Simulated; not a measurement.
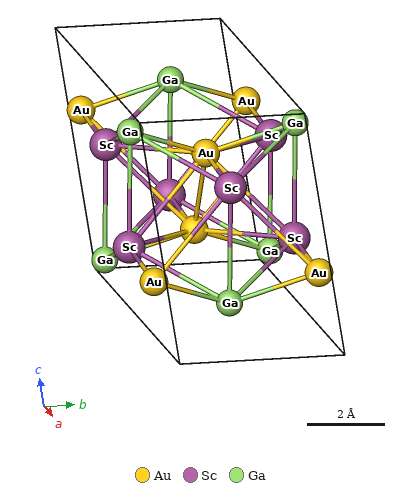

**Figure 1.** The starting structure (ball-and-stick view of the cell 2 times as large as that of the calculation, set on its symmetry axes, seen slightly off an axis). An atom can appear more than once, as a periodic image.

## ScGaAu: geometry relaxation (part 1 of 2)

System: ScGaAu (C2/m, 6 atoms in the cell).
Method: DFT PBE, scalar-relativistic, plane waves, PAW, no spin polarisation.

The structure derives from a Materials Project entry. It belongs to a series of runs on one base structure; here: Eu -> Sc on all its sites, cell and atoms relaxed.

Input file:
```yaml
crystal:
  lattice:
    - [5.127126203, -2.2238069094, 0.0551104566]
    - [5.127126203, 2.2238069094, 0.0551104566]
    - [-4.9304285152, 0.0, 5.2719460154]
  atoms:
    - { symbol: Au, position: [0.8227559579, 0.8227559579, 0.2715403025] }
    - { symbol: Au, position: [0.1772440421, 0.1772440421, 0.7284596975] }
    - { symbol: Sc, position: [0.4545064626, 0.4545064626, 0.6945365698] }
    - { symbol: Sc, position: [0.5454935374, 0.5454935374, 0.3054634302] }
    - { symbol: Ga, position: [0.160013862, 0.160013862, 0.1005124109] }
    - { symbol: Ga, position: [0.839986138, 0.839986138, 0.8994875891] }
basis:
  ecutwfc: 420
kpoints:
  mp_grid: { grid: [8, 8, 6] }
hamiltonian:
  xc: pbe
scf:
  occupations: { method: gaussian, width: 0.05 }
output:
  forces: true
  stress: true
  eigenvalues: true
relax:
  adjacent_minimum: "off"
  f_tol: 0.01
  max_steps: 50
  cell: { stress_tol: 0.1 }
```

Hardware: 8 threads of Arm Neoverse V2, 24 GiB of memory available, shared host.

Run as:
```bash
dft run input.yaml --threads 8 --pin off --max-ram 14336MiB --backend cpu --events-out ev --progress --plain --runs-dir out
```

The program's output:
```
Engine: dft, aarch64-unknown-linux-gnu
Pseudopotentials: kind: paw
Pseudopotential: Au, paw, valence charge 19, recommended cutoff 420 eV (normal), Au.paw
Pseudopotential: Sc, paw, valence charge 11, recommended cutoff 420 eV (normal), Sc.paw
Pseudopotential: Ga, paw, valence charge 13, recommended cutoff 420 eV (normal), Ga.paw
Functional definition: PBE
  parameter kappa = 0.804
  parameter beta = 0.06672455060314922
  exchange = pbe_x(kappa = kappa, mu = beta*pi^2/3)
  correlation = pbe_c(beta = beta)
Crystal: 6 atoms, lattice volume = 121.427 Å³
Basis set: ecut = 420 eV, 2395 PW (Γ), exchange–correlation on 80×80×100 points (8 copies of the dense FFT grid, shifted against one another)
Bands: 52, of which v1, the nominal top of the filled ones, is band 43 counted from 1 (42 counted from 0)
Symmetry: 4 space group operations
Space group: C2/m (ITA 12), of the structure as read, at distance tolerance 5.0e-5 Å
k-points: 114 of 384
Non-local potential: Au, projectors of the file, l = 0: 3, l = 1: 2, l = 2: 2, l = 3: 1
Non-local potential: Sc, projectors of the file, l = 0: 3, l = 1: 2, l = 2: 3, l = 3: 1
Non-local potential: Ga, projectors of the file, l = 0: 2, l = 1: 2, l = 2: 3, l = 3: 1
PAW form: soft (Blöchl's): semilocal exchange-correlation on the pseudo side does not see the compensation charge
PAW one-centre angular grid: Au, 590 points (default); XC on 64 Gauss nodes
PAW one-centre angular grid: Sc, 590 points (default); XC on 64 Gauss nodes
PAW one-centre angular grid: Ga, 590 points (default); XC on 64 Gauss nodes
Initial density: superposition of atomic densities (neutral atoms: chi_scale 0, normalization atom), corrected by the library's trained network
Initial wavefunctions: pseudopotential atomic-orbital guess
Functional: x = pbe(κ = 0.804, μ = 0.2195149727645171), c = pbe(β = 0.06672455060314922)
SCF iter   1: F=—  HF=-38140.235972 eV  |F-HF|=—  |Δ(HF+E_count)|=         —  Δρ=2.42e-3  dr2=7.11e-3  ethr=1.77e-3  ⟨swp⟩=6.1  Hψ=19209  notcnv=0  defer=23
preconditioner: auto → Kerker (q_TF=auto, 2.576 Å⁻¹)  [metal: Δε(μ)=0.008 eV  Ē_g=9.721 eV  σ=0.050 eV  W_gap=0.09  n_scr=36 (ndim 8)  ℏωp=24.8 eV  f_vac=0.000  D(μ)=4.16/eV (n_scr^D=36)]
SCF iter   2: F=—  HF=-38140.237807 eV  |F-HF|=—  |Δ(HF+E_count)|=   1.83e-3  Δρ=1.44e-3  dr2=3.02e-3  ethr=8.26e-6  ⟨swp⟩=2.0  Hψ=8462  notcnv=0  defer=50
SCF iter   3: F=—  HF=-38140.237712 eV  |F-HF|=—  |Δ(HF+E_count)|=   9.49e-5  Δρ=3.00e-4  dr2=1.46e-4  ethr=3.51e-6  ⟨swp⟩=2.0  Hψ=7490  notcnv=0  defer=50
SCF iter   4: F=—  HF=-38140.237687 eV  |F-HF|=—  |Δ(HF+E_count)|=   2.54e-5  Δρ=1.58e-4  dr2=4.04e-5  ethr=1.70e-7  ⟨swp⟩=2.0  Hψ=8759  notcnv=0  defer=50
SCF iter   5: F=—  HF=-38140.237805 eV  |F-HF|=—  |Δ(HF+E_count)|=   1.18e-4  Δρ=6.29e-5  dr2=1.44e-5  ethr=4.70e-8  ⟨swp⟩=2.0  Hψ=8028  notcnv=0  defer=50
SCF iter   6: F=—  HF=-38140.237802 eV  |F-HF|=—  |Δ(HF+E_count)|=   2.60e-6  Δρ=2.06e-5  dr2=1.58e-6  ethr=1.68e-8  ⟨swp⟩=2.3  Hψ=7291  notcnv=0  defer=50
SCF iter   7: F=-38140.237802 eV  HF=-38140.237802 eV  |F-HF|=2.86e-8  |Δ(HF+E_count)|=   2.54e-7  Δρ=5.67e-6  dr2=6.48e-8  ethr=1.16e-10  ⟨swp⟩=7.1  Hψ=26150  notcnv=0
SCF 1 converged in 7 iterations: F = -38140.237802 eV  dr2 = 6.48e-8
  greatest PAW one-centre occupation: 1.000 electrons in one spin orbital (limit 2), on the Au atom at site 1 (counted from 0), in its partial waves of l = 0
relax step   1: F+E_penalty+E_count = -38140.23780168 eV  Δ(F+E_penalty+E_count) = +0.000e0 eV  max|allowed force component| = 3.697e-1 eV/Å  Δτ_max = 0.0000 Å  P = -4.930 GPa  Ω = 121.427 Å³  (7 SCF iters, dr2 threshold 1.00e-7 eV, accepted)
Crystal: 6 atoms, lattice volume = 113.730 Å³
Basis set: ecut = 420 eV, 2239 PW (Γ), exchange–correlation on 80×80×100 points (8 copies of the dense FFT grid, shifted against one another)
Initial density: handed on by an earlier stage of this run
Initial wavefunctions: those handed on with the density
iter 1 solved again at ethr=8.02e-4 eV; its pass at ethr=3.10e-3 eV (dr2=6.90e-1 eV) is discarded
SCF iter   1: F=—  HF=-38140.659798 eV  |F-HF|=—  |Δ(HF+E_count)|=         —  Δρ=1.76e-2  dr2=6.94e-1  ethr=8.02e-4  ⟨swp⟩=1.3  Hψ=26171  notcnv=0
preconditioner: auto → Kerker (q_TF=auto, 2.604 Å⁻¹)  [metal: Δε(μ)=0.027 eV  Ē_g=9.803 eV  σ=0.050 eV  W_gap=0.28  n_scr=36 (ndim 8)  ℏωp=25.6 eV  f_vac=0.000  D(μ)=3.44/eV (n_scr^D=16)]
SCF iter   2: F=—  HF=-38140.548456 eV  |F-HF|=—  |Δ(HF+E_count)|=   1.11e-1  Δρ=9.10e-3  dr2=2.07e-1  ethr=8.02e-4  ⟨swp⟩=2.0  Hψ=6934  notcnv=0
SCF iter   3: F=—  HF=-38140.507468 eV  |F-HF|=—  |Δ(HF+E_count)|=   4.10e-2  Δρ=2.08e-3  dr2=5.82e-3  ethr=2.40e-4  ⟨swp⟩=2.1  Hψ=10453  notcnv=0  defer=11
SCF iter   4: F=—  HF=-38140.506029 eV  |F-HF|=—  |Δ(HF+E_count)|=   1.44e-3  Δρ=1.45e-3  dr2=2.55e-3  ethr=6.77e-6  ⟨swp⟩=2.5  Hψ=11033  notcnv=0  defer=22
SCF iter   5: F=—  HF=-38140.504133 eV  |F-HF|=—  |Δ(HF+E_count)|=   1.90e-3  Δρ=4.03e-4  dr2=4.01e-4  ethr=2.97e-6  ⟨swp⟩=2.0  Hψ=8724  notcnv=0  defer=22
SCF iter   6: F=—  HF=-38140.504153 eV  |F-HF|=—  |Δ(HF+E_count)|=   1.98e-5  Δρ=1.09e-4  dr2=2.06e-5  ethr=4.66e-7  ⟨swp⟩=2.0  Hψ=8751  notcnv=0  defer=22
SCF iter   7: F=—  HF=-38140.504148 eV  |F-HF|=—  |Δ(HF+E_count)|=   4.74e-6  Δρ=2.72e-5  dr2=1.20e-6  ethr=2.40e-8  ⟨swp⟩=2.0  Hψ=10351  notcnv=0  defer=22
SCF iter   8: F=-38140.504148 eV  HF=-38140.504148 eV  |F-HF|=7.52e-8  |Δ(HF+E_count)|=   3.18e-8  Δρ=8.88e-6  dr2=1.37e-7  ethr=6.98e-10  ⟨swp⟩=9.8  Hψ=31438  notcnv=0
SCF 2 converged in 8 iterations: F = -38140.504148 eV  dr2 = 1.37e-7
relax step   2: F+E_penalty+E_count = -38140.50414827 eV  Δ(F+E_penalty+E_count) = -2.663e-1 eV  max|allowed force component| = 3.077e-1 eV/Å  Δτ_max = 0.0691 Å  P = +0.121 GPa  Ω = 113.730 Å³  energy of the carried Pulay correction = +2.233e-3 eV  (8 SCF iters, dr2 threshold 6.00e-7 eV, accepted)
Crystal: 6 atoms, lattice volume = 112.280 Å³
Basis set: ecut = 420 eV, 2203 PW (Γ), exchange–correlation on 80×80×100 points (8 copies of the dense FFT grid, shifted against one another)
iter 1 solved again at ethr=3.18e-4 eV; its pass at ethr=3.10e-3 eV (dr2=2.74e-1 eV) is discarded
SCF iter   1: F=—  HF=-38140.648178 eV  |F-HF|=—  |Δ(HF+E_count)|=         —  Δρ=1.39e-2  dr2=2.72e-1  ethr=3.18e-4  ⟨swp⟩=2.1  Hψ=31455  notcnv=0
preconditioner: auto → Kerker (q_TF=auto, 2.610 Å⁻¹)  [metal: Δε(μ)=0.013 eV  Ē_g=9.975 eV  σ=0.050 eV  W_gap=0.15  n_scr=36 (ndim 8)  ℏωp=25.8 eV  f_vac=0.000  D(μ)=2.55/eV (n_scr^D=16)]
SCF iter   2: F=—  HF=-38140.588761 eV  |F-HF|=—  |Δ(HF+E_count)|=   5.94e-2  Δρ=8.15e-3  dr2=1.03e-1  ethr=3.16e-4  ⟨swp⟩=2.0  Hψ=7594  notcnv=0
SCF iter   3: F=—  HF=-38140.570448 eV  |F-HF|=—  |Δ(HF+E_count)|=   1.83e-2  Δρ=2.31e-3  dr2=6.49e-3  ethr=1.19e-4  ⟨swp⟩=2.1  Hψ=11333  notcnv=0
SCF iter   4: F=—  HF=-38140.568544 eV  |F-HF|=—  |Δ(HF+E_count)|=   1.90e-3  Δρ=4.15e-4  dr2=3.19e-4  ethr=7.55e-6  ⟨swp⟩=2.0  Hψ=10665  notcnv=0
SCF iter   5: F=—  HF=-38140.568632 eV  |F-HF|=—  |Δ(HF+E_count)|=   8.83e-5  Δρ=2.08e-4  dr2=7.70e-5  ethr=3.71e-7  ⟨swp⟩=2.0  Hψ=10498  notcnv=0
SCF iter   6: F=—  HF=-38140.568604 eV  |F-HF|=—  |Δ(HF+E_count)|=   2.80e-5  Δρ=8.11e-5  dr2=1.06e-5  ethr=8.96e-8  ⟨swp⟩=2.0  Hψ=9794  notcnv=0
SCF iter   7: F=—  HF=-38140.568600 eV  |F-HF|=—  |Δ(HF+E_count)|=   3.56e-6  Δρ=2.18e-5  dr2=8.87e-7  ethr=1.23e-8  ⟨swp⟩=2.0  Hψ=9356  notcnv=0
SCF iter   8: F=-38140.568600 eV  HF=-38140.568600 eV  |F-HF|=8.00e-8  |Δ(HF+E_count)|=   1.04e-7  Δρ=9.65e-6  dr2=1.54e-7  ethr=6.98e-10  ⟨swp⟩=8.0  Hψ=32117  notcnv=0
SCF 3 converged in 8 iterations: F = -38140.568600 eV  dr2 = 1.54e-7
relax step   3: F+E_penalty+E_count = -38140.56860016 eV  Δ(F+E_penalty+E_count) = -6.445e-2 eV  max|allowed force component| = 1.813e-1 eV/Å  Δτ_max = 0.0807 Å  P = +0.359 GPa  Ω = 112.280 Å³  energy of the carried Pulay correction = +2.670e-3 eV  (8 SCF iters, dr2 threshold 6.00e-7 eV, accepted)
Crystal: 6 atoms, lattice volume = 112.825 Å³
Basis set: ecut = 420 eV, 2211 PW (Γ), exchange–correlation on 80×80×100 points (8 copies of the dense FFT grid, shifted against one another)
iter 1 solved again at ethr=1.82e-5 eV; its pass at ethr=3.10e-3 eV (dr2=1.56e-2 eV) is discarded
SCF iter   1: F=—  HF=-38140.584082 eV  |F-HF|=—  |Δ(HF+E_count)|=         —  Δρ=3.10e-3  dr2=1.56e-2  ethr=1.82e-5  ⟨swp⟩=2.3  Hψ=31069  notcnv=0
preconditioner: auto → Kerker (q_TF=auto, 2.608 Å⁻¹)  [metal: Δε(μ)=0.021 eV  Ē_g=10.028 eV  σ=0.050 eV  W_gap=0.23  n_scr=36 (ndim 8)  ℏωp=25.7 eV  f_vac=0.000  D(μ)=2.48/eV (n_scr^D=16)]
SCF iter   2: F=—  HF=-38140.581140 eV  |F-HF|=—  |Δ(HF+E_count)|=   2.94e-3  Δρ=1.81e-3  dr2=6.86e-3  ethr=1.81e-5  ⟨swp⟩=1.1  Hψ=5957  notcnv=0
SCF iter   3: F=—  HF=-38140.580027 eV  |F-HF|=—  |Δ(HF+E_count)|=   1.11e-3  Δρ=6.60e-4  dr2=4.94e-4  ethr=7.98e-6  ⟨swp⟩=2.2  Hψ=8795  notcnv=0
SCF iter   4: F=—  HF=-38140.580044 eV  |F-HF|=—  |Δ(HF+E_count)|=   1.76e-5  Δρ=2.12e-4  dr2=8.32e-5  ethr=5.75e-7  ⟨swp⟩=2.0  Hψ=10664  notcnv=0
SCF iter   5: F=—  HF=-38140.580016 eV  |F-HF|=—  |Δ(HF+E_count)|=   2.82e-5  Δρ=1.28e-4  dr2=4.77e-5  ethr=9.68e-8  ⟨swp⟩=2.9  Hψ=11576  notcnv=0
SCF iter   6: F=—  HF=-38140.580004 eV  |F-HF|=—  |Δ(HF+E_count)|=   1.22e-5  Δρ=4.50e-5  dr2=5.86e-6  ethr=5.55e-8  ⟨swp⟩=2.0  Hψ=9042  notcnv=0
SCF iter   7: F=-38140.580002 eV  HF=-38140.580002 eV  |F-HF|=1.50e-7  |Δ(HF+E_count)|=   1.44e-6  Δρ=1.13e-5  dr2=2.47e-7  ethr=6.98e-10  ⟨swp⟩=6.2  Hψ=34741  notcnv=0
SCF 4 converged in 7 iterations: F = -38140.580002 eV  dr2 = 2.47e-7
relax step   4: F+E_penalty+E_count = -38140.58000209 eV  Δ(F+E_penalty+E_count) = -1.140e-2 eV  max|allowed force component| = 5.276e-2 eV/Å  Δτ_max = 0.0208 Å  P = -0.094 GPa  Ω = 112.825 Å³  energy of the carried Pulay correction = +2.505e-3 eV  (7 SCF iters, dr2 threshold 6.00e-7 eV, accepted)
Crystal: 6 atoms, lattice volume = 112.698 Å³
Basis set: ecut = 420 eV, 2207 PW (Γ), exchange–correlation on 80×80×100 points (8 copies of the dense FFT grid, shifted against one another)
iter 1 solved again at ethr=1.32e-6 eV; its pass at ethr=3.10e-3 eV (dr2=1.13e-3 eV) is discarded
SCF iter   1: F=—  HF=-38140.581521 eV  |F-HF|=—  |Δ(HF+E_count)|=         —  Δρ=1.50e-3  dr2=1.09e-3  ethr=1.32e-6  ⟨swp⟩=2.8  Hψ=26325  notcnv=0
preconditioner: auto → Kerker (q_TF=auto, 2.608 Å⁻¹)  [metal: Δε(μ)=0.009 eV  Ē_g=10.003 eV  σ=0.050 eV  W_gap=0.10  n_scr=36 (ndim 8)  ℏωp=25.7 eV  f_vac=0.000  D(μ)=2.57/eV (n_scr^D=16)]
SCF iter   2: F=—  HF=-38140.581316 eV  |F-HF|=—  |Δ(HF+E_count)|=   2.04e-4  Δρ=7.74e-4  dr2=3.62e-4  ethr=1.27e-6  ⟨swp⟩=1.6  Hψ=8195  notcnv=0
SCF iter   3: F=—  HF=-38140.581269 eV  |F-HF|=—  |Δ(HF+E_count)|=   4.70e-5  Δρ=9.75e-5  dr2=1.66e-5  ethr=4.21e-7  ⟨swp⟩=2.0  Hψ=9707  notcnv=0
SCF iter   4: F=—  HF=-38140.581399 eV  |F-HF|=—  |Δ(HF+E_count)|=   1.30e-4  Δρ=4.84e-5  dr2=4.04e-6  ethr=1.93e-8  ⟨swp⟩=2.0  Hψ=9431  notcnv=0
SCF iter   5: F=—  HF=-38140.581397 eV  |F-HF|=—  |Δ(HF+E_count)|=   1.85e-6  Δρ=1.86e-5  dr2=9.28e-7  ethr=4.70e-9  ⟨swp⟩=3.0  Hψ=9996  notcnv=0
SCF iter   6: F=-38140.581397 eV  HF=-38140.581397 eV  |F-HF|=5.98e-8  |Δ(HF+E_count)|=   1.86e-7  Δρ=6.96e-6  dr2=9.04e-8  ethr=2.02e-10  ⟨swp⟩=6.0  Hψ=34599  notcnv=0
SCF 5 converged in 6 iterations: F = -38140.581397 eV  dr2 = 9.04e-8
relax step   5: F+E_penalty+E_count = -38140.58139688 eV  Δ(F+E_penalty+E_count) = -1.395e-3 eV  max|allowed force component| = 1.794e-2 eV/Å  Δτ_max = 0.0160 Å  P = -0.022 GPa  Ω = 112.698 Å³  energy of the carried Pulay correction = +2.544e-3 eV  (6 SCF iters, dr2 threshold 1.74e-7 eV, accepted)
Crystal: 6 atoms, lattice volume = 112.608 Å³
iter 1 solved again at ethr=1.15e-6 eV; its pass at ethr=3.10e-3 eV (dr2=9.86e-4 eV) is discarded
SCF iter   1: F=—  HF=-38140.582187 eV  |F-HF|=—  |Δ(HF+E_count)|=         —  Δρ=1.56e-3  dr2=9.55e-4  ethr=1.15e-6  ⟨swp⟩=3.9  Hψ=29136  notcnv=0
preconditioner: auto → Kerker (q_TF=auto, 2.608 Å⁻¹)  [metal: Δε(μ)=0.017 eV  Ē_g=10.007 eV  σ=0.050 eV  W_gap=0.19  n_scr=36 (ndim 8)  ℏωp=25.7 eV  f_vac=0.000  D(μ)=2.68/eV (n_scr^D=16)]
SCF iter   2: F=—  HF=-38140.582011 eV  |F-HF|=—  |Δ(HF+E_count)|=   1.77e-4  Δρ=8.08e-4  dr2=2.93e-4  ethr=1.11e-6  ⟨swp⟩=1.0  Hψ=5928  notcnv=0
SCF iter   3: F=—  HF=-38140.581981 eV  |F-HF|=—  |Δ(HF+E_count)|=   2.93e-5  Δρ=8.27e-5  dr2=9.48e-6  ethr=3.41e-7  ⟨swp⟩=2.0  Hψ=9326  notcnv=0
SCF iter   4: F=—  HF=-38140.582105 eV  |F-HF|=—  |Δ(HF+E_count)|=   1.23e-4  Δρ=2.98e-5  dr2=1.30e-6  ethr=1.10e-8  ⟨swp⟩=2.0  Hψ=10492  notcnv=0
SCF iter   5: F=—  HF=-38140.582104 eV  |F-HF|=—  |Δ(HF+E_count)|=   4.00e-7  Δρ=1.38e-5  dr2=2.66e-7  ethr=1.51e-9  ⟨swp⟩=3.0  Hψ=10762  notcnv=0
SCF iter   6: F=—  HF=-38140.582104 eV  |F-HF|=—  |Δ(HF+E_count)|=   1.64e-7  Δρ=5.14e-6  dr2=5.35e-8  ethr=3.10e-10  ⟨swp⟩=3.0  Hψ=10142  notcnv=0
SCF iter   7: F=-38140.582104 eV  HF=-38140.582104 eV  |F-HF|=2.64e-9  |Δ(HF+E_count)|=   3.53e-9  Δρ=1.62e-6  dr2=5.82e-9  ethr=2.34e-11  ⟨swp⟩=6.7  Hψ=29030  notcnv=0
SCF 6 converged in 7 iterations: F = -38140.582104 eV  dr2 = 5.82e-9
relax step   6: F+E_penalty+E_count = -38140.58210394 eV  Δ(F+E_penalty+E_count) = -7.071e-4 eV  max|allowed force component| = 1.026e-2 eV/Å  Δτ_max = 0.0167 Å  P = +0.025 GPa  Ω = 112.608 Å³  energy of the carried Pulay correction = +2.571e-3 eV  (7 SCF iters, dr2 threshold 2.01e-8 eV, accepted)
Crystal: 6 atoms, lattice volume = 112.783 Å³
iter 1 solved again at ethr=1.68e-6 eV; its pass at ethr=3.10e-3 eV (dr2=1.45e-3 eV) is discarded
SCF iter   1: F=—  HF=-38140.582133 eV  |F-HF|=—  |Δ(HF+E_count)|=         —  Δρ=1.07e-3  dr2=1.45e-3  ethr=1.68e-6  ⟨swp⟩=3.2  Hψ=28092  notcnv=0
preconditioner: auto → Kerker (q_TF=auto, 2.608 Å⁻¹)  [metal: Δε(μ)=0.007 eV  Ē_g=10.002 eV  σ=0.050 eV  W_gap=0.08  n_scr=36 (ndim 8)  ℏωp=25.7 eV  f_vac=0.000  D(μ)=2.84/eV (n_scr^D=16)]
SCF iter   2: F=—  HF=-38140.581884 eV  |F-HF|=—  |Δ(HF+E_count)|=   2.49e-4  Δρ=6.11e-4  dr2=6.14e-4  ethr=1.68e-6  ⟨swp⟩=1.1  Hψ=6125  notcnv=0
SCF iter   3: F=—  HF=-38140.581780 eV  |F-HF|=—  |Δ(HF+E_count)|=   1.05e-4  Δρ=1.53e-4  dr2=2.39e-5  ethr=7.14e-7  ⟨swp⟩=2.2  Hψ=8638  notcnv=0
SCF iter   4: F=—  HF=-38140.581772 eV  |F-HF|=—  |Δ(HF+E_count)|=   7.55e-6  Δρ=5.66e-5  dr2=6.41e-6  ethr=2.78e-8  ⟨swp⟩=2.1  Hψ=10147  notcnv=0
SCF iter   5: F=—  HF=-38140.581902 eV  |F-HF|=—  |Δ(HF+E_count)|=   1.30e-4  Δρ=2.93e-5  dr2=2.13e-6  ethr=7.45e-9  ⟨swp⟩=2.3  Hψ=10680  notcnv=0
SCF iter   6: F=—  HF=-38140.581902 eV  |F-HF|=—  |Δ(HF+E_count)|=   6.26e-7  Δρ=1.21e-5  dr2=3.36e-7  ethr=2.47e-9  ⟨swp⟩=2.0  Hψ=9579  notcnv=0
SCF iter   7: F=—  HF=-38140.581902 eV  |F-HF|=—  |Δ(HF+E_count)|=   9.22e-8  Δρ=4.27e-6  dr2=3.12e-8  ethr=3.90e-10  ⟨swp⟩=2.0  Hψ=9365  notcnv=0
SCF iter   8: F=-38140.581902 eV  HF=-38140.581902 eV  |F-HF|=4.58e-10  |Δ(HF+E_count)|=   2.26e-9  Δρ=1.23e-6  dr2=1.96e-9  ethr=7.66e-12  ⟨swp⟩=7.3  Hψ=33087  notcnv=0
SCF 7 converged in 8 iterations: F = -38140.581902 eV  dr2 = 1.96e-9
relax step   7: F+E_penalty+E_count = -38140.58190155 eV  Δ(F+E_penalty+E_count) = +2.024e-4 eV  max|allowed force component| = 2.251e-2 eV/Å  Δτ_max = 0.0096 Å  P = -0.228 GPa  Ω = 112.783 Å³  energy of the carried Pulay correction = +2.518e-3 eV  (8 SCF iters, dr2 threshold 6.58e-9 eV, rejected (line search))
Crystal: 6 atoms, lattice volume = 112.578 Å³
iter 1 solved again at ethr=6.37e-7 eV; its pass at ethr=3.10e-3 eV (dr2=5.48e-4 eV) is discarded
SCF iter   1: F=—  HF=-38140.582303 eV  |F-HF|=—  |Δ(HF+E_count)|=         —  Δρ=6.01e-4  dr2=5.81e-4  ethr=6.37e-7  ⟨swp⟩=3.0  Hψ=29882  notcnv=0
preconditioner: auto → Kerker (q_TF=auto, 2.609 Å⁻¹)  [metal: Δε(μ)=0.022 eV  Ē_g=10.006 eV  σ=0.050 eV  W_gap=0.24  n_scr=36 (ndim 8)  ℏωp=25.7 eV  f_vac=0.000  D(μ)=2.75/eV (n_scr^D=16)]
SCF iter   2: F=—  HF=-38140.582199 eV  |F-HF|=—  |Δ(HF+E_count)|=   1.03e-4  Δρ=3.44e-4  dr2=2.20e-4  ethr=6.37e-7  ⟨swp⟩=1.1  Hψ=5939  notcnv=0
SCF iter   3: F=—  HF=-38140.582164 eV  |F-HF|=—  |Δ(HF+E_count)|=   3.52e-5  Δρ=1.06e-4  dr2=1.26e-5  ethr=2.56e-7  ⟨swp⟩=2.0  Hψ=7865  notcnv=0
SCF iter   4: F=—  HF=-38140.582166 eV  |F-HF|=—  |Δ(HF+E_count)|=   2.09e-6  Δρ=4.89e-5  dr2=4.22e-6  ethr=1.46e-8  ⟨swp⟩=2.0  Hψ=10807  notcnv=0
SCF iter   5: F=—  HF=-38140.582296 eV  |F-HF|=—  |Δ(HF+E_count)|=   1.30e-4  Δρ=2.69e-5  dr2=1.57e-6  ethr=4.90e-9  ⟨swp⟩=2.1  Hψ=8173  notcnv=0
SCF iter   6: F=—  HF=-38140.582296 eV  |F-HF|=—  |Δ(HF+E_count)|=   3.36e-7  Δρ=7.45e-6  dr2=1.18e-7  ethr=1.82e-9  ⟨swp⟩=2.0  Hψ=9993  notcnv=0
SCF iter   7: F=—  HF=-38140.582296 eV  |F-HF|=—  |Δ(HF+E_count)|=   3.79e-8  Δρ=2.86e-6  dr2=1.48e-8  ethr=1.37e-10  ⟨swp⟩=2.0  Hψ=9242  notcnv=0
SCF iter   8: F=—  HF=-38140.582296 eV  |F-HF|=—  |Δ(HF+E_count)|=   2.71e-9  Δρ=6.76e-7  dr2=7.44e-10  ethr=1.73e-11  ⟨swp⟩=2.0  Hψ=10536  notcnv=0
SCF iter   9: F=-38140.582296 eV  HF=-38140.582296 eV  |F-HF|=4.37e-11  |Δ(HF+E_count)|=  4.37e-11  Δρ=1.88e-7  dr2=7.01e-11  ethr=1.00e-12  ⟨swp⟩=5.9  Hψ=26857  notcnv=0
SCF 8 converged in 9 iterations: F = -38140.582296 eV  dr2 = 7.01e-11
```

The PBE cell relaxation behind this (6 atoms in its input) took 53 s on 8 threads of Arm Neoverse V2. The machine was shared, so the time is rough. The program was a development build.
